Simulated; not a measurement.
**H2S (hydrogen sulfide): CCSDT/6-31G(d) (spherical functions)**

What is the energy change on altering one bond length of H2S (hydrogen sulfide) at CCSDT/6-31G* (spherical functions)? 

Program for the calculation: unnamed code.

56 further runs of the same task are left out: 2 that didn't finish, 54 set aside as unsound or not needed.

**Experimental background.**

For the gas, Raman spectroscopy puts the symmetric stretch ν₁ at 2602 cm⁻¹ at room temperature, in a natural fluid inclusion that also holds CH₄, CO₂ and N₂ [3]. Infrared absorption of H₂S diluted in SF₆ has its characteristic peak at 2625 cm⁻¹ [2]. The first is assigned to ν₁ but lies roughly 10 cm⁻¹ below the value of the isolated molecule, as expected for a dense gas mixture. The second is a maximum within the rotational structure, not a band origin, and does not separate the symmetric from the antisymmetric stretch.

In ice at 10 K, H₂S formed from SO₂ and H atoms absorbs at 2559 cm⁻¹ [1]. A small band at 1860 cm⁻¹ in the deuterium experiment is assigned to the D–S stretch of solid D₂S [1]. Both belong to molecules with neighbours, which lower the stretching frequency, so the gas values suit a free-molecule calculation better. Harmonic S–H frequencies should be expected roughly 4% above the measured fundamentals.

Photofragment excitation of jet-cooled H₂S in argon gives a single rovibronic line, 0₀₀–1₁₀ (upper–lower), at 71877.7 cm⁻¹, and a feature dominated by 1₁₀–0₀₀ at 71916.5 cm⁻¹ [4]. The rotationless band origin lies between them. These lines test energy differences between specific levels, not a vertical excitation energy.

Sources

[1] "Chemical pathways of SO2 with hydrogen atoms on interstellar ice analogues" (2024, arXiv:2411.09129)
[2] "Electrochemical and Infrared Absorption Spectroscopy Detection of SF6 Decomposition Products" (2017, doi:10.3390/s17112627)
[3] "Phase transitions in natural C-O-H-N-S fluid inclusions - implications for gas mixtures and the behavior of solid H2S at low temperatures" (2021, doi:10.1038/s41467-021-27269-6)
[4] "Rotational and nuclear-spin level dependent photodissociation dynamics of H2S" (2021, doi:10.1038/s41467-021-24782-6)

This is context; the session makes no direct comparison.

**1. The molecule**

H2S has 3 atoms, charge 0, and is taken as a singlet. As SMILES, `S`. The coordinates come from a PBE0-D4/def2-TZVP relaxation.

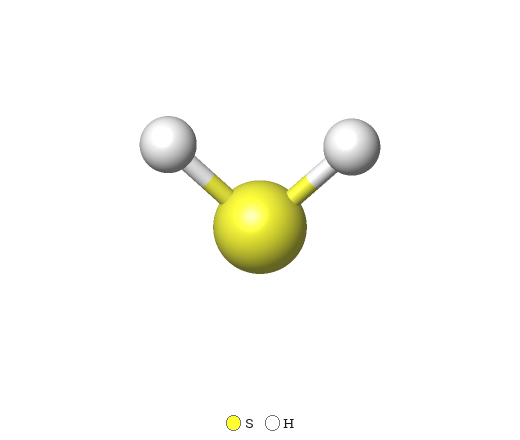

The structure, seen from a chosen angle (sulfur yellow, hydrogen white).

**2. The energy at CCSDT/6-31G(d) (spherical functions)**

job.yaml reads:

```yaml
crystal:
  periodic: [false, false, false]
  atoms:
    - {symbol: S, position_ang: [0.495500, -0.280600, 0.243900]}
    - {symbol: H, position_ang: [0.097900, 0.997700, 0.162400]}
    - {symbol: H, position_ang: [-0.593400, -0.717100, -0.406300]}
basis:
  gaussian: {orbitals: 6-31G_st_-spherical.json}
correlation: {method: ccsdt, frozen_orbitals: {H: 0, S: 5}}
accuracy: high
scf: {omitted_lower_state_checks: [cluster_reference, increment]}
```

The basis set 6-31G* is read from a file made from the Basis Set Exchange's data (not shown).

Started as:

```bash
dft run job.yaml --threads 1 --pin off --max-ram 2610MiB --events-out events.jsonl --progress --plain --runs-dir runs
```

Output, cut to the lines that bear on the results:

```text
Warning: RAYON_NUM_THREADS=1 ignored (pool sized by the plan → 1); use --threads N
Functional definition: HF
  name "HF"
[...]
381 factors; integrals over basis functions are off by at most 6.3e-9 eV
[...]
mean field -10848.23807730 eV, -398.6653961409 hartree, gradient 7.5e-9 eV, S^2 0.000000; 0 other end points of the search recorded, 0 dependent functions left out
5 core orbitals not correlated: weight in the atoms' cores, before any rotation towards them, 1.000 or more for the frozen orbitals, at most 0.000 for the correlated occupied ones
reference -10848.23807730 eV, -398.6653961409 hartree; 4, 4 occupied and 13, 13 virtual orbitals, 381 factors
second order -3.26966867 eV of doubles, -0.00000000 eV of singles
cycle   1  -3.72073929 eV  change   -4.5e-1 eV  update   5.1e-2
[...]
cycle  18  -3.96613859 eV  change  -7.8e-10 eV  update  2.4e-10
Total energy: -10852.20421589 eV, -398.8111490459 hartree
Checks for a lower state left out: cluster_reference, increment
```

It took 0.77 s on 1 thread of Arm Neoverse V1, shared host.

**3. The distorted shape**

in.yaml reads:

```yaml
basis:
  gaussian:
    orbitals: 6-31G_st_-spherical.json
crystal:
  periodic: [false, false, false]
  atoms:
    - {symbol: S, position_ang: [0.767739, -0.171469, 0.406458]}
    - {symbol: H, position_ang: [0.370139, 1.106831, 0.324958]}
    - {symbol: H, position_ang: [-0.593400, -0.717100, -0.406300]}
correlation:
  method: ccsdt
  frozen_orbitals: {H: 0, S: 5}
accuracy: high
scf:
  omitted_lower_state_checks: [cluster_reference, increment]
```

The basis set 6-31G* is read from a file made from the Basis Set Exchange's data (not shown).

Started as:

```bash
dft run in.yaml --threads 1 --pin off --max-ram 2610MiB --events-out events.jsonl --progress --plain --runs-dir runs
```

Output, cut to the lines that bear on the results:

```text
Warning: RAYON_NUM_THREADS=1 ignored (pool sized by the plan → 1); use --threads N
Functional definition: HF
  name "HF"
[...]
382 factors; integrals over basis functions are off by at most 2.9e-9 eV
[...]
mean field -10847.18023069 eV, -398.6265209952 hartree, gradient 1.7e-8 eV, S^2 0.000000; 0 other end points of the search recorded, 0 dependent functions left out
5 core orbitals not correlated: weight in the atoms' cores, before any rotation towards them, 1.000 or more for the frozen orbitals, at most 0.000 for the correlated occupied ones
reference -10847.18023069 eV, -398.6265209952 hartree; 4, 4 occupied and 13, 13 virtual orbitals, 382 factors
second order -3.41137239 eV of doubles, -0.00000000 eV of singles
cycle   1  -3.89844533 eV  change   -4.9e-1 eV  update   6.2e-2
[...]
cycle  21  -4.22873372 eV  change  -6.3e-10 eV  update  2.0e-10
Total energy: -10851.40896442 eV, -398.7819240932 hartree
Checks for a lower state left out: cluster_reference, increment
```

Wall time 0.77 s (1 thread of Arm Neoverse V1, shared host).

**4. Summary of results**

At CCSDT/6-31G* (spherical functions), 5 core orbitals frozen:

```
                                                         quantity          value
                                        first shape: total energy  -398.81115 Eh
         first shape: correlation energy (5 core orbitals frozen)     -145.8 mEh
                                       first shape: T1 diagnostic          0.006
                                    distorted shape: total energy  -398.78192 Eh
     distorted shape: correlation energy (5 core orbitals frozen)     -155.4 mEh
                                   distorted shape: T1 diagnostic          0.009
energy change with the S1–H3 bond stretched from 1.341 to 1.677 Å       0.795 eV
```

In words: With the S1–H3 bond stretched from 1.341 to 1.677 Å the energy rises by 0.80 eV (76.7 kJ/mol). The first shape isn't relaxed at this level, so the change isn't measured from a minimum.
